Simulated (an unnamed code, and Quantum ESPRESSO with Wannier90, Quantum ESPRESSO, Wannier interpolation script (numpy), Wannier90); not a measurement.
# NbRu in the unnamed code and in Quantum ESPRESSO with Wannier90

The same cell of NbRu goes through two programs. Which numbers are robust?

Method: PBE, plane waves, spinors with spin–orbit coupling; Wannier interpolation, in the unnamed code, and Quantum ESPRESSO with Wannier90.

**1. Set-up**

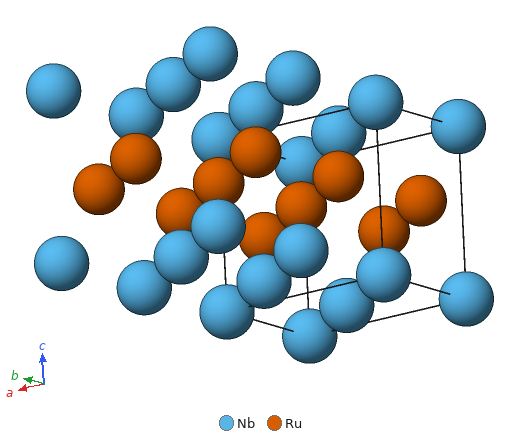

The starting structure, seen from a free direction (niobium blue, ruthenium orange). 1×3×1 cells are drawn. This picture shows the conventional cell, with its axes. Some periodic images of atoms are drawn too.

The cell is taken from the Materials Project. The cell comes from a database of computed structures and need not be a phase that has been made.

**2. SCF on spinors, the unnamed code**

A spin Hall current needs spin–orbit coupling here, so the states are spinors from the start. The run fixes the density and the energy scale for the windows of the Wannier step. A path through the zone is solved too, as a test for the model.

Contents of input.yaml:

```yaml
crystal:
  lattice:
    - [2.328933252, -1.637125, 0.0]
    - [2.328933252, 1.637125, 0.0]
    - [-0.0144865691, 0.0, 4.2370870204]
  atoms:
    - { symbol: Nb, position: [0.0, 0.0, 0.0] }
    - { symbol: Ru, position: [0.5, 0.5, 0.5] }
kpoints:
  mp_grid: { grid: [8, 8, 5] }
  band_path:
    path:
      - [0.0, 0.0, 0.0]
      - [-0.3735363265, 0.3735363265, 0.0]
      - [-0.6264636735, -0.3735363265, 0.0]
      - [-0.5, -0.5, 0.0]
      - [0.0, 0.0, 0.0]
      - [-0.5, -0.5, 0.5]
    npoints: 15
scf:
  occupations: { method: fermi_dirac, width: 0.05 }
  n_extra_bands: 25
  max_iter: 120
  lower_state_search: "off"
hamiltonian:
  xc: pbe
  pseudopotentials: { kind: nc_fr }
magnetization:
  noncollinear: true
  spin_orbit: true
basis:
  ecutwfc: 910.0
output:
  write_bands: true
  eigenvalues: true
checkpoint:
  write: ck
```

Command:

```sh
$ dft run input.yaml --threads 4 --pin off --max-ram 9216MiB --backend cpu --events-out ev --progress --plain --runs-dir out
```

Numbers of over 12 decimals in the logs are rounded to 6 here.

The program printed:

```text
Warning: basis.ecutwfc = 910 eV is below the records' recommended 1142.878222 eV, and the density's cutoff is lower with it unless basis.ecutrho_ratio is high enough to keep the records' density cutoff: compare with a run at a higher cutoff
scf.n_extra_bands = 25 over 29 filled bands (N_el = 29.0): the run solves 54 bands
Engine: dft, aarch64-unknown-linux-gnu
Pseudopotentials: kind: nc_fr
[...]
k-point 0: bands = [... 25 lower, 18.5515, 19.5821, 19.5821, 19.9455, 19.9455, 20.8944, 20.8944, 22.7436, ... 21 higher]
  k-point 1: bands = [... 25 lower, 18.6786, 19.3247, 19.3247, 19.8951, 19.8951, 20.1950, 20.1950, 21.8581, ... 21 higher]
  k-point 2: bands = [... 25 lower, 18.8192, 19.0127, 19.0127, 19.3231, 19.3231, 19.8240, 19.8240, 20.3710, ... 21 higher]
  k-point 92: bands = [... 25 lower, 17.8292, 19.4213, 19.4213, 20.6537, 20.6537, 21.4136, 21.4136, 21.9891, ... 21 higher]
[key lines of the parts left out:]
SCF converged after 9 iterations
Magnetization: |M| = 0.0000 μB,  M = (+0.0000, +0.0000, +0.0000) μB
Free energy (F): -4445.432009 eV
Fermi energy:    20.181802 eV
```

Wall time 24 s (4 threads of Arm Neoverse V2, shared host); peak memory 0.89 GiB.

This step gave:

| Item | Value |
| --- | --- |
| Fermi energy | 20.18 eV |

The run, held to time reversal, converged; its Fermi energy lies at 20.18 eV on this program's zero.

The cutoff lies under the one recommended for these potentials, to save time; total energies need not be converged at it.

**3. The Wannier set**

Hall sums need up to millions of k-points, far too many to solve directly. Wannier functions carry the Hamiltonian from a coarse mesh to any point. States in the frozen window are kept exactly on the mesh, and the wide outer window gives the s and p orbitals states to project on.

Trial orbitals: Nb 5s, Nb 5p, Nb 4d, Ru 5s, Ru 5p and Ru 4d (36 spinor functions). The windows are counted from the Fermi energy of the run before: outer to 38.9 eV above it, frozen to 3.0 eV.

input.yaml, the sections that differ from step 2:

```yaml
kpoints:
  mp_grid: { grid: [8, 8, 5] }
checkpoint:
  read: ck
  post_process_only: true
output:
  wannier:
    kmesh: [5, 5, 3]
    projections:
      - { species: Nb, l: s, shell: 5 }
      - { species: Nb, l: p, shell: 5 }
      - { species: Nb, l: d, shell: 4 }
      - { species: Ru, l: s, shell: 5 }
      - { species: Ru, l: p, shell: 5 }
      - { species: Ru, l: d, shell: 4 }
    seedname: w
    disentanglement: { window: [13.03, 59.11], frozen_window: [13.03, 23.18] }
# crystal, scf, hamiltonian, magnetization, basis: as in step 2
```

The program printed:

```text
[...]
Nb: the file doesn't list 5p, so it is added from the neutral free atom
Ru: the file doesn't list 5p, so it is added from the neutral free atom
[...]
Crystal: 2 atoms, lattice volume = 32.310 Å³
Basis set: ecut = 910 eV, 2007 PW (Γ)
Bands: 54, of which v1, the nominal top of the filled ones, is band 29 counted from 1 (28 counted from 0)
Symmetry: 4 space group operations + 4 with time reversal
[...]
--- Band table (eV; the first three rows and the last of 93) ---
  k-point 0: bands = [... 25 lower, 18.5515, 19.5821, 19.5821, 19.9455, 19.9455, 20.8944, 20.8944, 22.7436, ... 21 higher]
  k-point 1: bands = [... 25 lower, 18.6786, 19.3247, 19.3247, 19.8951, 19.8951, 20.1950, 20.1950, 21.8581, ... 21 higher]
  k-point 2: bands = [... 25 lower, 18.8192, 19.0127, 19.0127, 19.3231, 19.3231, 19.8240, 19.8240, 20.3710, ... 21 higher]
  k-point 92: bands = [... 25 lower, 17.8292, 19.4213, 19.4213, 20.6537, 20.6537, 21.4136, 21.4136, 21.9891, ... 21 higher]
[key lines of the parts left out:]
Magnetization: |M| = 0.0000 μB,  M = (+0.0000, +0.0000, +0.0000) μB
Free energy (F): -4445.432009 eV
Fermi energy:    20.181802 eV
```

Elapsed: 47 s, on 4 threads; peak memory 0.78 GiB.

The run warns that some states missed the solver's threshold; the test on the path below shows whether that reached the model.

The run wrote the overlaps, projections and energies for the next step.

**4. Interpolation on dense meshes**

The spin Berry curvature peaks sharply where spin–orbit coupling splits states near the Fermi energy, so the sum is repeated on finer meshes, and a temperature smooths the occupation step.

A script picks the subspace from the projections, lowers the spread by a short descent, and takes spin and orbital operators from the orthonormalised projections. Pairs of states closer than 0.02 eV are damped in the spin and orbital sums (the key broadening serves the optics alone). Meshes are rounded to multiples of the Wannier mesh, and the results are averaged over the point group, which imposes its zeros and equalities. The tops of the windows are set anew from the energies on the Wannier mesh. 

Contents of berry.in:

```
seed = w
model = projections
fermi_energy = 20.18180
temperature = 300
threads = 4
electrons = 13
meshes = 20 20 12  40 40 24  60 60 36
reduce_mesh = true
outer_window = 13.03 56.78
frozen_window = 13.03 23.18
subspace_iterations = 15
spread_steps = 150
start = atomic
broadening = 0.1
bands_file = bands.tsv
path = 0 0 0  -0.37353633 0.37353633 -0  -0.62646367 -0.37353633 0  -0.5 -0.5 0  0 0 0  -0.5 -0.5 0.5
check_window = 1.5
```

Command:

```sh
$ python berry.py berry.in
```

The program printed:

```text
Wannier interpolation of Berry-phase quantities

 bands 84, functions 36, k-points 75 (5 5 3), neighbours 12
 states in the outer window: 60 to 66; frozen: 18 to 24
 subspace: Omega_I = 33.5561 A^2 after 15 iterations; least singular value of the projections 2.76e-02; spread descent 150 steps; share on the trial orbitals 0.9869
 total spread 41.3313 A^2
   n      centre (A)                     spread (A^2)
   1    0.6424   -0.0002    0.6007     1.3264
   2   -0.6390    0.0002   -0.6082     1.3292
   3    0.6508    0.0009   -0.5904     1.3258
   4   -0.6537   -0.0009    0.5920     1.3256
   5   -0.6513   -0.0001    0.5789     1.3206
   6    0.6634    0.0000   -0.5766     1.3173
[...]
sums are averaged over 8 operations of the point group (4 with time reversal)
 Fermi level of the model for 13 electrons at 300 K: 20.1865 eV (+5 meV from the typed one)

 bands on the path within 1.5 eV of the Fermi level: miss against the run's own, r.m.s. 26.2 meV, largest 122 meV (842 levels)
 model ready after 27 s

 anomalous Hall conductivity at the Fermi level (S/cm)
   mesh            T = 0: yz          zx          xy    |  T: yz          zx          xy       seconds   points summed
   20   20   12          0.0         0.0         0.0  |         0.0         0.0         0.0       3.0      4800
   40   40   24          0.0         0.0         0.0  |         0.0         0.0         0.0       7.1     11250
   60   60   36          0.0         0.0         0.0  |         0.0         0.0         0.0      21.9     35700
 mesh 20 20 12: spin Hall z:xy x:yz y:zx      91.4     257.8      -8.9; orbital    4089.6    4948.1    2584.8; Nernst   0.000   0.000   0.000
 mesh 40 40 24: spin Hall z:xy x:yz y:zx     158.4     440.6      16.5; orbital    3885.8    5016.4    2325.4; Nernst   0.000   0.000   0.000
 mesh 60 60 36: spin Hall z:xy x:yz y:zx     128.2     396.8      14.1; orbital    3884.9    4998.9    2360.1; Nernst   0.000   0.000   0.000
 largest part removed by the averaging on the shifted mesh 20 20 12 (noise of model and mesh): ahc 11, shc 33, ohc 347

 at the Fermi level, T = 300 K: states below 13.000, density of states 2.623 /eV a cell
[...]
plasma energies xx yy zz (eV):    6.606    6.752    7.117
[...]
spin Hall conductivity ((hbar/e) S/cm); rows current, columns field
   x         0.0       -0.9        0.0
            13.8        0.0      396.8
             0.0     -436.1        0.0
   y         3.8        0.0      -18.0
             0.0        1.9        0.0
            14.1        0.0        6.5
   z         0.0      128.2        0.0
          -146.8        0.0       -6.3
             0.0       11.7        0.0
 orbital (atom-centred) Hall conductivity ((hbar/e) S/cm); rows current, columns field
   x         0.0       59.0        0.0
            -7.7        0.0     4998.9
             0.0    -4703.1        0.0
   y       -26.9        0.0    -1588.5
             0.0      -12.4        0.0
          2360.1        0.0      -62.2
   z         0.0     3884.9        0.0
         -2688.1        0.0       -6.3
             0.0      -84.1        0.0
[...]
done after 59 s
```

Wall time 60 s (4 threads); peak memory 0.53 GiB.

The model follows the run's bands within 1.5 eV of the Fermi energy to 26 meV r.m.s. and 122 meV at worst, inside the 50 and 400 meV that were set as limits.

On the meshes from coarse to fine the spin Hall component z:xy at 300 K reads 91, 158 and 128 (hbar/e) S/cm. The last step changes it by about 24 %, so the sum is not converged.

T = 300 K, mesh [60, 60, 36]. The spin Hall conductivity by shift of the Fermi energy, zero at the neutral filling; values in (hbar/e) S/cm:

| shift of the Fermi energy (eV) | z:xy | x:yz | y:zx |
| --- | --- | --- | --- |
| -1.4 | -235 | -423 | -118 |
| -1.2 | -349 | -268 | -491 |
| -1.0 | -278 | -218 | -308 |
| -0.8 | -312 | -125 | -236 |
| -0.6 | -162 | -121 | -298 |
| -0.4 | 108 | -17.1 | -152 |
| -0.2 | 322 | 111 | 52.4 |
| 0.0 | 128 | 397 | 14.1 |
| 0.2 | -17.5 | 232 | 25.7 |
| 0.4 | -339 | 125 | 87.9 |
| 0.6 | -245 | 105 | 39.4 |
| 0.8 | -79 | 220 | -42.3 |
| 1.0 | 16.2 | 76.8 | 97.9 |
| 1.2 | 47.8 | 46.7 | 273 |
| 1.4 | 84.9 | 31.0 | 22.1 |

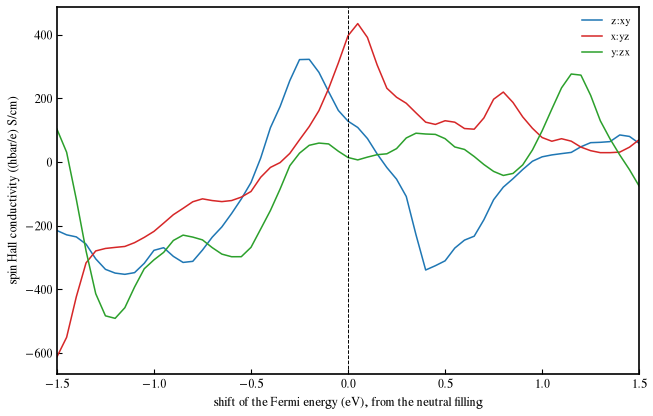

Spin Hall conductivity against shift of the Fermi energy.

**5. SCF on spinors, Quantum ESPRESSO**

The second program starts from the same cell.

Contents of scf.in:

```
&control
  calculation = 'scf', prefix = 'w', outdir = './tmp', pseudo_dir = './pseudo'
/
&system
  ibrav = 0, nat = 2, ntyp = 2
  ecutwfc = 71
  occupations = 'smearing', smearing = 'fd', degauss = 0.003675
  nbnd = 55
  noncolin = .true., lspinorb = .true.
/
&electrons
  conv_thr = 1e-09, mixing_beta = 0.4, mixing_mode = 'TF', electron_maxstep = 100
/
CELL_PARAMETERS angstrom
 2.32893325 -1.63712500 0.00000000
 2.32893325 1.63712500 0.00000000
 -0.01448657 0.00000000 4.23708702
ATOMIC_SPECIES
 Nb 1.0 Nb.upf
 Ru 1.0 Ru.upf
ATOMIC_POSITIONS crystal
 Nb 0.00000000 0.00000000 0.00000000
 Ru 0.50000000 0.50000000 0.50000000
K_POINTS automatic
 10 10 6 0 0 0
```

Command:

```sh
$ OMP_NUM_THREADS=1 mpirun -n 4 pw.x -nk 4 -in scf.in > scf.out
```

The program printed:

```text
[excerpt: banner, timings and solver notes left out]
Program PWSCF v.7.5 starts
     bravais-lattice index     =            0
     lattice parameter (alat)  =       5.3796  a.u.
     unit-cell volume          =     218.0383 (a.u.)^3
     number of atoms/cell      =            2
     number of atomic types    =            2
     number of electrons       =        29.00
     number of Kohn-Sham states=           55
[...]
Called by electrons:
     Called by c_bands:
     Called by *egterg:
     Called by h_psi:
     General routines
     Parallel routines
=------------------------------------------------------------------------------=
   JOB DONE.
=------------------------------------------------------------------------------=
=------------------------------------------------------------------------------=
   JOB DONE.
=------------------------------------------------------------------------------=
[key lines of the parts left out:]
!    total energy              =    -326.73527662 Ry
the Fermi energy is    20.1700 ev
convergence has been achieved in  10 iterations
```

Read from the output:

- Fermi energy: 20.17 eV

The run, held to time reversal, converged; its Fermi energy lies at 20.17 eV on this program's zero.

**6. Non-self-consistent run**

This interface needs every point of a uniform mesh, without symmetry, and many empty states for the outer window.

Contents of nscf.in:

```
&control
  calculation = 'nscf', prefix = 'w', outdir = './tmp', pseudo_dir = './pseudo', verbosity = 'low'
/
&system
  ibrav = 0, nat = 2, ntyp = 2
  ecutwfc = 71
  occupations = 'smearing', smearing = 'fd', degauss = 0.003675
  nbnd = 90
  noncolin = .true., lspinorb = .true.
  nosym = .true., noinv = .true.
/
&electrons
  conv_thr = 1e-09, mixing_beta = 0.4, mixing_mode = 'TF', electron_maxstep = 100, diago_full_acc = .true.
/
CELL_PARAMETERS angstrom
 2.32893325 -1.63712500 0.00000000
 2.32893325 1.63712500 0.00000000
 -0.01448657 0.00000000 4.23708702
ATOMIC_SPECIES
 Nb 1.0 Nb.upf
 Ru 1.0 Ru.upf
ATOMIC_POSITIONS crystal
 Nb 0.00000000 0.00000000 0.00000000
 Ru 0.50000000 0.50000000 0.50000000
K_POINTS crystal
75
 0.0000000000 0.0000000000 0.0000000000 0.01333333
 0.0000000000 0.0000000000 0.3333333333 0.01333333
 0.0000000000 0.0000000000 0.6666666667 0.01333333
 ... (the rest of the uniform mesh)
```

Command:

```sh
$ OMP_NUM_THREADS=1 mpirun -n 4 pw.x -nk 4 -in nscf.in > nscf.out
```

The program printed:

```text
[excerpt: banner, timings and solver notes left out]
[banner, memory and clock lines left out]
     bravais-lattice index     =            0
     lattice parameter (alat)  =       5.3796  a.u.
     unit-cell volume          =     218.0383 (a.u.)^3
     number of atoms/cell      =            2
     number of atomic types    =            2
     number of electrons       =        29.00
     number of Kohn-Sham states=           90
     kinetic-energy cutoff     =      71.0000  Ry
     charge density cutoff     =     284.0000  Ry
[...]
43.8871  43.8871  44.9017  44.9017  45.2581  45.2581  46.7632  46.7632
    49.6238  49.6238  50.1254  50.1254  51.3019  51.3019  51.7517  51.7517
    52.7281  52.7281  53.3211  53.3211  54.8349  54.8349  55.5323  55.5323
    55.6449  55.6449  56.8542  56.8542  59.8130  59.8130  61.8025  61.8025
    65.4509  65.4509
     the Fermi energy is    20.2330 ev
     (compare with:    20.1700 eV, computed in scf)
     XML data file, pseudopotentials, collected wavefunctions
```

Hardware: 4 MPI ranks.

**7. Overlaps, projections and spin matrices**

Overlaps between neighbouring points give spreads and the position operator; the spin matrices serve the spin current.

Contents of pw2wan.in:

```
&inputpp
  outdir = './tmp', prefix = 'w', seedname = 'w'
  write_mmn = .true., write_amn = .true., write_spn = .true., spn_formatted = .true.
/
```

Command:

```sh
$ OMP_NUM_THREADS=1 mpirun -n 4 pw2wannier90.x -in pw2wan.in > pw2wannier90.out
```

The program printed:

```text
[excerpt: banner, timings and solver notes left out]
[banner, memory and clock lines left out]
     Reading nscf_save data
     ./tmp/w.save/
     IMPORTANT: XC functional enforced from input :
     Exchange-correlation= PBE
                           (   1   4   3   4   0   0   0)
     Any further DFT definition will be discarded
     Please, verify this is what you really want
     Reading collected, re-writing distributed wavefunctions
      Spin CASE ( non-collinear )
  Wannier mode is: standalone
  -----------------
  *** Reading nnkp
  -----------------
[...]
0.000000    0.000000    0.000000  1  1  1    1.000000
[... cut ...]
  *** Compute  A projections
  Number of local k points =       75
  AMN calculated
  ---------------
  *** Compute  M
  ---------------
  Number of local k points =       75
  MMN calculated
  ------------------
  *** Compute  Spin
  ------------------
  Number of local k points =       75
  SPIN calculated
  *** Orbital terms are not computed
  *** SHC terms are not computed
  ----------------
  *** Write bands
  ----------------
  *** Plot info is not printed
  *** Parity info is not printed
  ------------
  *** Stop pp
  ------------
     Internal routines:
     Internal routines:
```

**8. Wannier90**

Wannier90 first disentangles the subspace, then fixes the gauge.

Contents of w.win:

```
num_wann = 36
num_bands = 74
exclude_bands = 1-16
dis_win_max = 61.29
dis_froz_max = 23.17
dis_num_iter = 200
dis_conv_tol = 1e-7
dis_mix_ratio = 0.8
num_iter = 200
conv_tol = 1e-6
conv_window = 4
num_print_cycles = 50
guiding_centres = true
spinors = true
spn_formatted = true
write_u_matrices = true
begin projections
f=0.000000,0.000000,0.000000:s;p;d
f=0.500000,0.500000,0.500000:s;p;d
end projections
begin unit_cell_cart
ang
 2.32893325 -1.63712500 0.00000000
 2.32893325 1.63712500 0.00000000
 -0.01448657 0.00000000 4.23708702
end unit_cell_cart
begin atoms_frac
Nb 0.00000000 0.00000000 0.00000000
Ru 0.50000000 0.50000000 0.50000000
end atoms_frac
mp_grid = 5 5 3
begin kpoints
 0.0000000000 0.0000000000 0.0000000000
 0.0000000000 0.0000000000 0.3333333333
 0.0000000000 0.0000000000 0.6666666667
 ... (the rest of the uniform mesh)
end kpoints
```

Command:

```sh
$ OMP_NUM_THREADS=1 mpirun -n 4 wannier90.x w > wannier90.out
```

The program printed:

```text
[excerpt: banners, tables of k-points and intermediate centres left out]
                                    SYSTEM
                                    ------
                              Lattice Vectors (Ang)
                    a_1     2.328933  -1.637125   0.000000
                    a_2     2.328933   1.637125   0.000000
                    a_3    -0.014487   0.000000   4.237087
                   Unit Cell Volume:      32.30995  (Ang^3)
                        Reciprocal-Space Vectors (Ang^-1)
                    b_1     1.348941  -1.918969   0.004612
[...]
 All done: wannier90 exiting
```

Wannier90's subspace iteration was stopped at its cap, which is common practice; the check of the interpolation is the first test of the model.

Numbers from this step:

* gauge-invariant spread: 31.47 Å²
* diagonal spread: 0.006577 Å²
* off-diagonal spread: 5.937 Å²
* total spread: 37.42 Å²

Interpolated by postw90 (geninterp) along a path through the zone, the model misses the run's bands near the Fermi energy by 19 meV r.m.s. (66 meV at most).

(Continued in part 2 of 2.)

[Logs and program files are shortened in this print: banners, set-up blocks, solver, clock and traceback lines can be left out without a mark of their own.]

[Logs are printed without paths, hosts, clocks, repeated set-up lines and the standing remarks that a program may print on its own settings, such as how far it seeks lower states.]

[Hosts, paths, dates, database ids (printed as entryN), source tags and the programs' standing remarks are cut or masked in the printed files.]

[Where a cell is said to come from a database of computed structures, the database is the Materials Project.]

[Lattice constants of own cells that a recipe calls measured were typed without a cited source.]
